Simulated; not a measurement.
# Preparing Al2O3 (R-3c) as a host crystal, part 2 of 2

Before any defect goes in: Al2O3 (R-3c) at rest, and how it screens a charge.

Plane-wave PAW DFT, PBEsol; relaxation of the host's cell and atoms; PAW set soft_1 (the session's first sound run).

So far. Step 3 (Dielectric tensors of the host): The principal values of the electronic dielectric tensor are 3.26, 3.29 and 3.29. The principal values of the static dielectric tensor are 9.66, 9.66 and 11.75.

## Step 4: Defect free supercell relaxed in its symmetry

This step: plane-wave PAW DFT, PBEsol; relaxation of the defect-free supercell in its symmetry; PAW set soft_1.

System of this step: Al2O3 (R-3c). The cell holds 80 atoms: 32 Al and 48 O. Its edges and angles: a = 10.278 Å, b = 10.278 Å, c = 10.278 Å, α = 55.3°, β = 55.3°, γ = 55.3°.

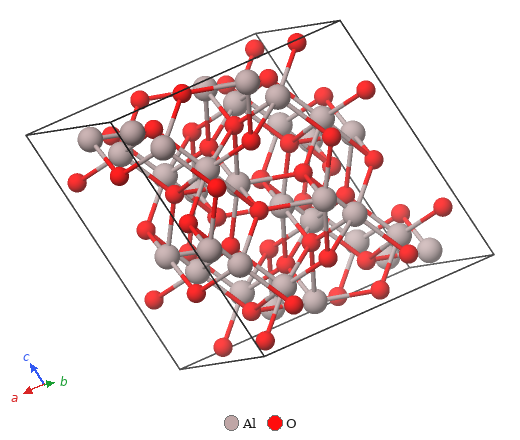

The cell of this step (aluminium light grey, oxygen red). Bonds to atoms that aren't drawn are left out.

File pristine.symmetric/input.yaml:

```yaml
crystal:
  lattice:
    - [4.7733054486, 2.7558691857, 8.6752445018]
    - [-4.7733054486, 2.7558691857, 8.6752445018]
    - [0.0, -5.5117383714, 8.6752445018]
  atoms:
    - { symbol: Al, position: [0.3239765995, 0.3239765995, 0.3239765995] }
    - { symbol: Al, position: [0.4260234005, 0.4260234005, 0.4260234005] }
    - { symbol: Al, position: [0.0739765995, 0.0739765995, 0.0739765995] }
    - { symbol: Al, position: [0.1760234005, 0.1760234005, 0.1760234005] }
    - { symbol: O, position: [0.2220841464, 0.0279158536, 0.375] }
    - { symbol: O, position: [0.4720841464, 0.125, 0.2779158536] }
    - { symbol: O, position: [0.0279158536, 0.375, 0.2220841464] }
    - { symbol: O, position: [0.375, 0.2220841464, 0.0279158536] }
    - { symbol: O, position: [0.125, 0.2779158536, 0.4720841464] }
    - { symbol: O, position: [0.2779158536, 0.4720841464, 0.125] }
    - { symbol: Al, position: [0.3239765995, 0.3239765995, 0.8239765995] }
    - { symbol: Al, position: [0.4260234005, 0.4260234005, 0.9260234005] }
    - { symbol: Al, position: [0.0739765995, 0.0739765995, 0.5739765995] }
    - { symbol: Al, position: [0.1760234005, 0.1760234005, 0.6760234005] }
    - { symbol: O, position: [0.2220841464, 0.0279158536, 0.875] }
    - { symbol: O, position: [0.4720841464, 0.125, 0.7779158536] }
    - { symbol: O, position: [0.0279158536, 0.375, 0.7220841464] }
    - { symbol: O, position: [0.375, 0.2220841464, 0.5279158536] }
    - { symbol: O, position: [0.125, 0.2779158536, 0.9720841464] }
    - { symbol: O, position: [0.2779158536, 0.4720841464, 0.625] }
    - { symbol: Al, position: [0.3239765995, 0.8239765995, 0.3239765995] }
    - { symbol: Al, position: [0.4260234005, 0.9260234005, 0.4260234005] }
    - { symbol: Al, position: [0.0739765995, 0.5739765995, 0.0739765995] }
    - { symbol: Al, position: [0.1760234005, 0.6760234005, 0.1760234005] }
    - { symbol: O, position: [0.2220841464, 0.5279158536, 0.375] }
    - { symbol: O, position: [0.4720841464, 0.625, 0.2779158536] }
    - { symbol: O, position: [0.0279158536, 0.875, 0.2220841464] }
    - { symbol: O, position: [0.375, 0.7220841464, 0.0279158536] }
    - { symbol: O, position: [0.125, 0.7779158536, 0.4720841464] }
    - { symbol: O, position: [0.2779158536, 0.9720841464, 0.125] }
    - { symbol: Al, position: [0.3239765995, 0.8239765995, 0.8239765995] }
    - { symbol: Al, position: [0.4260234005, 0.9260234005, 0.9260234005] }
    - { symbol: Al, position: [0.0739765995, 0.5739765995, 0.5739765995] }
    - { symbol: Al, position: [0.1760234005, 0.6760234005, 0.6760234005] }
    - { symbol: O, position: [0.2220841464, 0.5279158536, 0.875] }
    - { symbol: O, position: [0.4720841464, 0.625, 0.7779158536] }
    - { symbol: O, position: [0.0279158536, 0.875, 0.7220841464] }
    - { symbol: O, position: [0.375, 0.7220841464, 0.5279158536] }
    - { symbol: O, position: [0.125, 0.7779158536, 0.9720841464] }
    - { symbol: O, position: [0.2779158536, 0.9720841464, 0.625] }
    - { symbol: Al, position: [0.8239765995, 0.3239765995, 0.3239765995] }
    - { symbol: Al, position: [0.9260234005, 0.4260234005, 0.4260234005] }
    - { symbol: Al, position: [0.5739765995, 0.0739765995, 0.0739765995] }
    - { symbol: Al, position: [0.6760234005, 0.1760234005, 0.1760234005] }
    - { symbol: O, position: [0.7220841464, 0.0279158536, 0.375] }
    - { symbol: O, position: [0.9720841464, 0.125, 0.2779158536] }
    - { symbol: O, position: [0.5279158536, 0.375, 0.2220841464] }
    - { symbol: O, position: [0.875, 0.2220841464, 0.0279158536] }
    - { symbol: O, position: [0.625, 0.2779158536, 0.4720841464] }
    - { symbol: O, position: [0.7779158536, 0.4720841464, 0.125] }
    - { symbol: Al, position: [0.8239765995, 0.3239765995, 0.8239765995] }
    - { symbol: Al, position: [0.9260234005, 0.4260234005, 0.9260234005] }
    - { symbol: Al, position: [0.5739765995, 0.0739765995, 0.5739765995] }
    - { symbol: Al, position: [0.6760234005, 0.1760234005, 0.6760234005] }
    - { symbol: O, position: [0.7220841464, 0.0279158536, 0.875] }
    - { symbol: O, position: [0.9720841464, 0.125, 0.7779158536] }
    - { symbol: O, position: [0.5279158536, 0.375, 0.7220841464] }
    - { symbol: O, position: [0.875, 0.2220841464, 0.5279158536] }
    - { symbol: O, position: [0.625, 0.2779158536, 0.9720841464] }
    - { symbol: O, position: [0.7779158536, 0.4720841464, 0.625] }
    - { symbol: Al, position: [0.8239765995, 0.8239765995, 0.3239765995] }
    - { symbol: Al, position: [0.9260234005, 0.9260234005, 0.4260234005] }
    - { symbol: Al, position: [0.5739765995, 0.5739765995, 0.0739765995] }
    - { symbol: Al, position: [0.6760234005, 0.6760234005, 0.1760234005] }
    - { symbol: O, position: [0.7220841464, 0.5279158536, 0.375] }
    - { symbol: O, position: [0.9720841464, 0.625, 0.2779158536] }
    - { symbol: O, position: [0.5279158536, 0.875, 0.2220841464] }
    - { symbol: O, position: [0.875, 0.7220841464, 0.0279158536] }
    - { symbol: O, position: [0.625, 0.7779158536, 0.4720841464] }
    - { symbol: O, position: [0.7779158536, 0.9720841464, 0.125] }
    - { symbol: Al, position: [0.8239765995, 0.8239765995, 0.8239765995] }
    - { symbol: Al, position: [0.9260234005, 0.9260234005, 0.9260234005] }
    - { symbol: Al, position: [0.5739765995, 0.5739765995, 0.5739765995] }
    - { symbol: Al, position: [0.6760234005, 0.6760234005, 0.6760234005] }
    - { symbol: O, position: [0.7220841464, 0.5279158536, 0.875] }
    - { symbol: O, position: [0.9720841464, 0.625, 0.7779158536] }
    - { symbol: O, position: [0.5279158536, 0.875, 0.7220841464] }
    - { symbol: O, position: [0.875, 0.7220841464, 0.5279158536] }
    - { symbol: O, position: [0.625, 0.7779158536, 0.9720841464] }
    - { symbol: O, position: [0.7779158536, 0.9720841464, 0.625] }
basis:
  ecutwfc: 420
  xc_grid: 2
hamiltonian:
  xc: pbesol
  pseudopotentials: { kind: paw, paw: { folder: soft_1 }, xc_functional: pbe }
kpoints:
  mp_grid: { grid: [1, 1, 1] }
scf:
  occupations: { method: fermi_dirac, width: 0.01 }
  max_iter: 100
  lower_state_search: "off"
output:
  forces: true
relax:
  f_tol: 0.015
  max_steps: 60
  escape_saddle: false
checkpoint:
  write: "../pristine.symmetric.run"
  compress: false
  write_wavefunctions: false
  write_every: 100000
```

Started as:

```bash
> dft run input.yaml --threads 32 --pin off --max-ram 84787MiB --backend cuda --events-out ev --progress --plain --runs-dir out --max-vram 78GiB
```

Numbers of over 12 decimals in the logs are rounded to 6 here.

Log:

```text
[...]
device memory: the entry about to start is reckoned to put 3.0 GiB on a device that reports 176.7 GiB free (of which the cap on the GPU budget leaves the run 78.0 GiB)
GPU FFT provider: cuFFT
GPU libraries: cuBLAS 13.8.1, cuFFT 12.4.0, cuSOLVER 12.3.2
GPU matrix products: emulated (plane waves: as basis.precision tells), large ones in fixed point in workspaces of 1.00 GiB
Crystal: 80 atoms, lattice volume = 684.717 Å³
Basis set: ecut = 420 eV, 13355 PW (Γ), exchange–correlation on 144×144×144 points (8 copies of the dense FFT grid, shifted against one another)
Bands: 272, of which v1, the nominal top of the filled ones, is band 192 counted from 1 (191 counted from 0)
Symmetry: 96 space group operations
[...]
k-points: 1
[...]
GPU buffer pool allocated for 373248 grid points (all kernels)
GPU transforms: local potential and band sums: pruned to the plane-wave sphere, on 72×72×72
[...]
SCF iter   1: F=—  HF=-43856.643809 eV  |Δ(HF+E_count)|=         —  Δρ=1.18e-1  dr2=9.08e1  Hψ=1155
[...]
SCF iter   7: F=-43830.696223 eV  HF=-43830.696223 eV  |Δ(HF+E_count)|=   7.15e-6  Δρ=4.47e-6  dr2=9.71e-8  Hψ=699
SCF 1 converged in 7 iterations: F = -43830.696223 eV  dr2 = 9.71e-8
[...]
relax step   1: F+E_penalty+E_count = -43830.69622342 eV  Δ(F+E_penalty+E_count) = +0.000e0 eV  max|allowed force component| = 3.414e-2 eV/Å  Δτ_max = 0.0000 Å  (7 SCF iters, dr2 threshold 5.63e-6 eV, accepted)
[...]
relax step   2: F+E_penalty+E_count = -43830.69707953 eV  Δ(F+E_penalty+E_count) = -8.561e-4 eV  max|allowed force component| = 1.643e-2 eV/Å  Δτ_max = 0.0009 Å  (4 SCF iters, accepted)
SCF iter   1: F=—  HF=-43830.695794 eV  |Δ(HF+E_count)|=         —  Δρ=9.68e-5  dr2=7.68e-5  Hψ=515
[...]
SCF iter   4: F=-43830.697384 eV  HF=-43830.697384 eV  |Δ(HF+E_count)|=   2.25e-8  Δρ=2.32e-6  dr2=2.19e-8  Hψ=661
SCF 3 converged in 4 iterations: F = -43830.697384 eV  dr2 = 2.19e-8
relax step   3: F+E_penalty+E_count = -43830.69738379 eV  Δ(F+E_penalty+E_count) = -3.043e-4 eV  max|allowed force component| = 1.061e-2 eV/Å  Δτ_max = 0.0005 Å  (4 SCF iters, accepted)
SCF converged after 4 iterations
Free energy (F): -43830.697384 eV
[...]
Internal energy: -43830.697384 eV  (E = F + TS)
E sigma→0 (E₀):  -43830.697384 eV
Fermi energy:    10.533466 eV
[...]
--- Forces (eV/Å), atoms counted from 1 ---
  atom   1  Al    -0.00000000     0.00000000    -0.01060813
  atom   2  Al     0.00000000     0.00000000     0.01060813
  atom   3  Al    -0.00000000     0.00000000    -0.01060813
  atom   4  Al     0.00000000    -0.00000000     0.01060813
  atom   5  O     -0.00341054    -0.00000000    -0.00000000
  atom   6  O     -0.00170527    -0.00295361    -0.00000000
  [... 74 more lines of this table ...]
  max |Σ_I F_I| component: 4.34e-17 eV/Å
--- Relaxed structure (3 steps of the walk, 3 accepted, 0 SCFs on fresh bases) ---
  F+E_penalty+E_count = -43830.69738379 eV   max|allowed force component| = 1.061e-2 eV/Å
  atoms:
    - { symbol: Al, position: [0.323984, 0.323984, 0.323984] }
    - { symbol: Al, position: [0.426016, 0.426016, 0.426016] }
    - { symbol: Al, position: [0.073984, 0.073984, 0.073984] }
    - { symbol: Al, position: [0.176016, 0.176016, 0.176016] }
    - { symbol: O, position: [0.221941, 0.028059, 0.375000] }
    - { symbol: O, position: [0.471941, 0.125000, 0.278059] }
  [... 74 more lines of this table ...]
```

It took 1.5 s on 1 × NVIDIA GB200 with 32 threads of Arm Neoverse V2, shared host; peak memory 1 GiB.

No atom moved by 0.005 Å in the relaxation.

## Step 5: Defect free supercell relaxed from displaced atoms

This step: plane-wave PAW DFT, PBEsol; relaxation of the defect-free supercell from random displacements, a test of the host's stability; PAW set soft_1.

pristine.rattled/input.yaml, as its differences from pristine.symmetric/input.yaml of step 4:

```diff
@@ -102,6 +102,6 @@
   f_tol: 0.015
-  max_steps: 60
-  escape_saddle: false
+  max_steps: 120
+  random_displacement: { amplitude: 0.06, seed: 7065 }
 checkpoint:
-  write: "../pristine.symmetric.run"
+  write: "../pristine.rattled.run"
   compress: false
```

Log:

```text
[...]
Crystal: 80 atoms, lattice volume = 684.717 Å³
Basis set: ecut = 420 eV, 13355 PW (Γ), exchange–correlation on 144×144×144 points (8 copies of the dense FFT grid, shifted against one another)
Bands: 272, of which v1, the nominal top of the filled ones, is band 192 counted from 1 (191 counted from 0)
Symmetry: 1 space group operations
k-points: 1
[...]
SCF iter   1: F=—  HF=-43854.557087 eV  |Δ(HF+E_count)|=         —  Δρ=1.19e-1  dr2=9.30e1  Hψ=1155
[...]
SCF iter   2: F=—  HF=-43829.485968 eV  |Δ(HF+E_count)|=    2.51e1  Δρ=4.19e-2  dr2=6.06e0  Hψ=511
[...]
SCF iter   9: F=-43827.898828 eV  HF=-43827.898828 eV  |Δ(HF+E_count)|=   1.39e-6  Δρ=4.87e-6  dr2=8.74e-8  Hψ=684
SCF 1 converged in 9 iterations: F = -43827.898828 eV  dr2 = 8.74e-8
[...]
relax step   1: F+E_penalty+E_count = -43827.89882826 eV  Δ(F+E_penalty+E_count) = +0.000e0 eV  max|allowed force component| = 2.184e0 eV/Å  Δτ_max = 0.0000 Å  (9 SCF iters, dr2 threshold 5.63e-6 eV, accepted)
[...]
relax step   2: F+E_penalty+E_count = -43829.68557261 eV  Δ(F+E_penalty+E_count) = -1.787e0 eV  max|allowed force component| = 1.174e0 eV/Å  Δτ_max = 0.0499 Å  (5 SCF iters, dr2 threshold 1.00e-4 eV, accepted)
relax step   3: F+E_penalty+E_count = -43830.69706517 eV  Δ(F+E_penalty+E_count) = -1.011e0 eV  max|allowed force component| = 2.612e-2 eV/Å  Δτ_max = 0.0565 Å  (5 SCF iters, dr2 threshold 8.62e-5 eV, accepted)
relax step   4: F+E_penalty+E_count = -43830.69707643 eV  Δ(F+E_penalty+E_count) = -1.126e-5 eV  max|allowed force component| = 2.648e-2 eV/Å  Δτ_max = 0.0000 Å  (4 SCF iters, accepted)
[...]
SCF iter   1: F=—  HF=-43830.695856 eV  |Δ(HF+E_count)|=         —  Δρ=1.61e-4  dr2=1.50e-4  Hψ=516
[...]
SCF iter   2: F=—  HF=-43830.695823 eV  |Δ(HF+E_count)|=   3.32e-5  Δρ=8.27e-5  dr2=4.05e-5  Hψ=313
[...]
SCF iter   5: F=-43830.697492 eV  HF=-43830.697492 eV  |Δ(HF+E_count)|=   1.70e-8  Δρ=1.35e-6  dr2=9.88e-9  Hψ=681
SCF 5 converged in 5 iterations: F = -43830.697492 eV  dr2 = 9.88e-9
[...]
relax step   5: F+E_penalty+E_count = -43830.69749208 eV  Δ(F+E_penalty+E_count) = -4.156e-4 eV  max|allowed force component| = 5.616e-4 eV/Å  Δτ_max = 0.0024 Å  (5 SCF iters, accepted)
SCF converged after 5 iterations
Free energy (F): -43830.697492 eV
[...]
Internal energy: -43830.697492 eV  (E = F + TS)
E sigma→0 (E₀):  -43830.697492 eV
Fermi energy:    10.533706 eV
[...]
--- Forces (eV/Å), atoms counted from 1 ---
  atom   1  Al    -0.00013703    -0.00025152     0.00043285
  atom   2  Al     0.00035349    -0.00016527    -0.00051103
  atom   3  Al    -0.00016465     0.00017705    -0.00006857
  atom   4  Al     0.00013729     0.00012573    -0.00038482
  atom   5  O      0.00006140    -0.00032494     0.00019157
  atom   6  O      0.00022566     0.00023839    -0.00031629
  [... 74 more lines of this table ...]
  max |Σ_I F_I| component: 5.69e-6 eV/Å
--- Relaxed structure (5 steps of the walk, 5 accepted, 0 SCFs on fresh bases) ---
  F+E_penalty+E_count = -43830.69749208 eV   max|allowed force component| = 5.616e-4 eV/Å
  atoms:
    - { symbol: Al, position: [0.324211, 0.323400, 0.324879] }
    - { symbol: Al, position: [0.426287, 0.425477, 0.426962] }
    - { symbol: Al, position: [0.074208, 0.073397, 0.074882] }
    - { symbol: Al, position: [0.176284, 0.175476, 0.176961] }
    - { symbol: O, position: [0.222180, 0.027505, 0.375919] }
    - { symbol: O, position: [0.472177, 0.124437, 0.278993] }
  [... 74 more lines of this table ...]
```

The job ended after 2.5 s (1 × NVIDIA GB200 with 32 threads; peak memory 1 GiB).

Step by step:

```csv
step,energy less that of the first step (eV),largest force component (eV/Å)
1,0.0000,2.1841
2,-1.7867,1.1742
3,-2.7982,0.0261
4,-2.7982,0.0265
5,-2.7987,0.0006
```

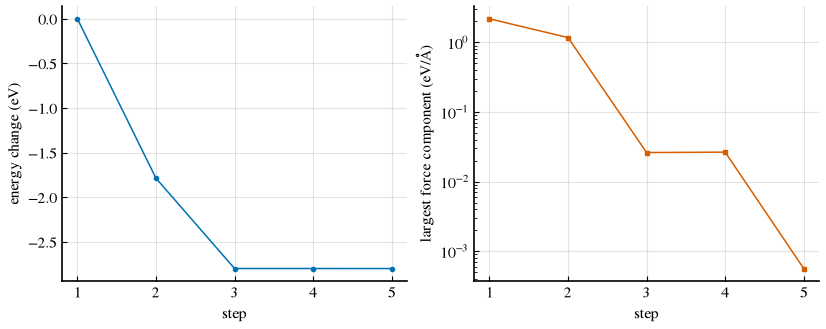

Energy and largest force along the relaxation.

The relaxation ends 35 meV an atom lower than the displaced start, with a largest force component of 5.6e-4 eV/Å.

## Step 6: Host on a dense mesh

This step: plane-wave PAW DFT, PBEsol; single point of the defect-free host, a test of the k-point sampling; PAW set soft_1.

System of this step: Al2O3 (R-3c). Symmetry: R-3c, No. 167, trigonal system. Conventional cell: a = 4.773 Å, b = 4.773 Å, c = 13.013 Å, α = 90.00°, β = 90.00°, γ = 120.00°. Al has 6 O at 1.86 to 1.97 Å nearest. Nearest to O lie 4 Al at 1.86 to 1.97 Å. Farther neighbours and most contacts between anions are not listed.

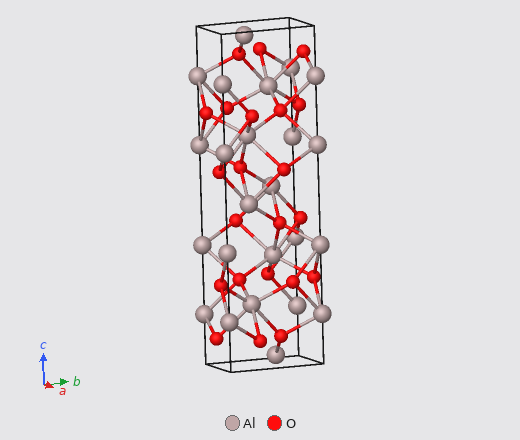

The cell of this step (aluminium light grey, oxygen red). Some periodic images of atoms are drawn too.

File dense/input.yaml:

```yaml
crystal:
  lattice:
    - [2.3866527243, 1.3779345928, 4.3376222509]
    - [-2.3866527243, 1.3779345928, 4.3376222509]
    - [0.0, -2.7558691857, 4.3376222509]
  atoms:
    - { symbol: Al, position: [0.647953199, 0.647953199, 0.647953199] }
    - { symbol: Al, position: [0.852046801, 0.852046801, 0.852046801] }
    - { symbol: Al, position: [0.147953199, 0.147953199, 0.147953199] }
    - { symbol: Al, position: [0.352046801, 0.352046801, 0.352046801] }
    - { symbol: O, position: [0.4441682928, 0.0558317072, 0.75] }
    - { symbol: O, position: [0.9441682928, 0.25, 0.5558317072] }
    - { symbol: O, position: [0.0558317072, 0.75, 0.4441682928] }
    - { symbol: O, position: [0.75, 0.4441682928, 0.0558317072] }
    - { symbol: O, position: [0.25, 0.5558317072, 0.9441682928] }
    - { symbol: O, position: [0.5558317072, 0.9441682928, 0.25] }
basis:
  ecutwfc: 420
  xc_grid: 2
hamiltonian:
  xc: pbesol
  pseudopotentials: { kind: paw, paw: { folder: soft_1 }, xc_functional: pbe }
kpoints:
  mp_grid: { grid: [7, 7, 7] }
scf:
  occupations: { method: fermi_dirac, width: 0.01 }
  max_iter: 100
  lower_state_search: "off"
checkpoint:
  write: "../dense.run"
  compress: false
  write_wavefunctions: false
  write_every: 100000
```

Log:

```text
[...]
GPU FFT provider: cuFFT
GPU libraries: cuBLAS 13.8.1, cuFFT 12.4.0, cuSOLVER 12.3.2
[...]
Crystal: 10 atoms, lattice volume = 85.590 Å³
Basis set: ecut = 420 eV, 1653 PW (Γ), exchange–correlation on 72×72×72 points (8 copies of the dense FFT grid, shifted against one another)
Bands: 34, of which v1, the nominal top of the filled ones, is band 24 counted from 1 (23 counted from 0)
Symmetry: 12 space group operations
[...]
k-points: 44 of 343
[...]
GPU buffer pool allocated for 46656 grid points (all kernels)
[...]
SCF iter   1: F=—  HF=-5482.115043 eV  |Δ(HF+E_count)|=         —  Δρ=1.18e-1  dr2=1.13e1  Hψ=7608
[...]
SCF iter   7: F=-5478.895609 eV  HF=-5478.895609 eV  |Δ(HF+E_count)|=   7.88e-7  Δρ=4.51e-6  dr2=1.26e-8  Hψ=3358
SCF 1 converged in 7 iterations: F = -5478.895609 eV  dr2 = 1.26e-8
[...]
SCF converged after 7 iterations
Free energy (F): -5478.895609 eV
[...]
Internal energy: -5478.895609 eV  (E = F + TS)
E sigma→0 (E₀):  -5478.895609 eV
Fermi energy:    10.526877 eV
[...]
```

The job ended after 1.1 s (1 × NVIDIA GB200 with 32 threads; peak memory 0.97 GiB; 2.4 s of CPU time).

## Step 7: Defect free supercell at the zone centre

System of this step: Al2O3 (R-3c). The cell holds 80 atoms: 32 Al and 48 O. Its edges and angles: a = 10.278 Å, b = 10.278 Å, c = 10.278 Å, α = 55.3°, β = 55.3°, γ = 55.3°.

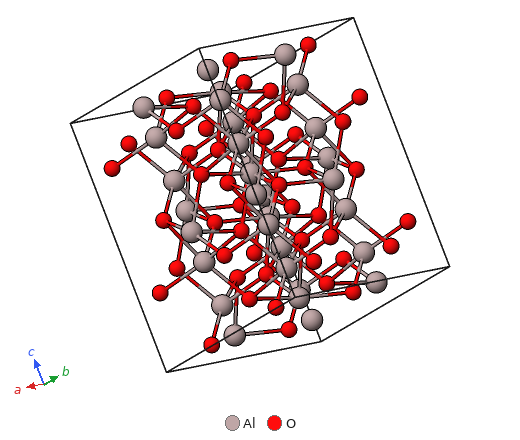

The cell of this step (aluminium light grey, oxygen red). Bonds to atoms that aren't drawn are left out.

pristine.sampling_gamma/input.yaml, as its differences from pristine.rattled/input.yaml of step 5:

```diff
@@ -98,10 +98,4 @@
   lower_state_search: "off"
-output:
-  forces: true
-relax:
-  f_tol: 0.015
-  max_steps: 120
-  random_displacement: { amplitude: 0.06, seed: 7065 }
 checkpoint:
-  write: "../pristine.rattled.run"
+  write: "../pristine.sampling_gamma.run"
   compress: false
```

Log:

```text
[...]
GPU FFT provider: cuFFT
GPU libraries: cuBLAS 13.8.1, cuFFT 12.4.0, cuSOLVER 12.3.2
[...]
Crystal: 80 atoms, lattice volume = 684.717 Å³
Basis set: ecut = 420 eV, 13355 PW (Γ), exchange–correlation on 144×144×144 points (8 copies of the dense FFT grid, shifted against one another)
Bands: 272, of which v1, the nominal top of the filled ones, is band 192 counted from 1 (191 counted from 0)
Symmetry: 96 space group operations
[...]
k-points: 1
[...]
GPU buffer pool allocated for 373248 grid points (all kernels)
[...]
SCF iter   1: F=—  HF=-43856.643812 eV  |Δ(HF+E_count)|=         —  Δρ=1.18e-1  dr2=9.08e1  Hψ=1155
[...]
SCF iter   8: F=-43830.696223 eV  HF=-43830.696223 eV  |Δ(HF+E_count)|=   3.50e-8  Δρ=5.10e-7  dr2=1.28e-9  Hψ=494
SCF 1 converged in 8 iterations: F = -43830.696223 eV  dr2 = 1.28e-9
[...]
SCF converged after 8 iterations
Free energy (F): -43830.696223 eV
[...]
Internal energy: -43830.696223 eV  (E = F + TS)
E sigma→0 (E₀):  -43830.696223 eV
Fermi energy:    10.530725 eV
[...]
```

It took 0.97 s on 1 × NVIDIA GB200 with 32 threads; peak memory 1.1 GiB; 2.4 s of CPU time.

## Step 8: Summary of results

| Quantity | Value |
| --- | --- |
| primitive cell vectors, lengths | 5.139, 5.139, 5.139 Å |
| electronic dielectric constant | principal values (3.26, 3.29, 3.29) |
| static dielectric constant | principal values (9.66, 9.66, 11.75) |
| gap on the k-mesh of the response run (PBEsol) | 6.04 eV |
| supercell relaxed in its symmetry less the displaced and relaxed one | 0.000 eV |
| energy an atom at the zone centre alone less that on the dense mesh | 0.006 eV |

Step 5: The energy fell by 2.799 eV from the randomly displaced start; the atoms end within 0.005 Å of the sites as typed, once the mean shift is taken out. The displaced cell ends within 0.01 eV of the symmetric one relaxed in its symmetry, so no lower structure shows in this supercell. The k-mesh can miss the band edges, so this gap is an upper bound at this level. All at zero temperature.

[Logs are printed without paths, hosts, clocks, repeated set-up lines and the standing remarks that a program may print on its own settings, such as how far it seeks lower states.]

[Hosts, paths, dates, database ids (printed as entryN), source tags and the programs' standing remarks are cut or masked in the printed files.]

[Runs of the host that timed out are not shown.]

[For some hosts the program warned that the k-mesh of the response run may be too coarse for force constants and the static dielectric constant; such warnings are not always shown.]
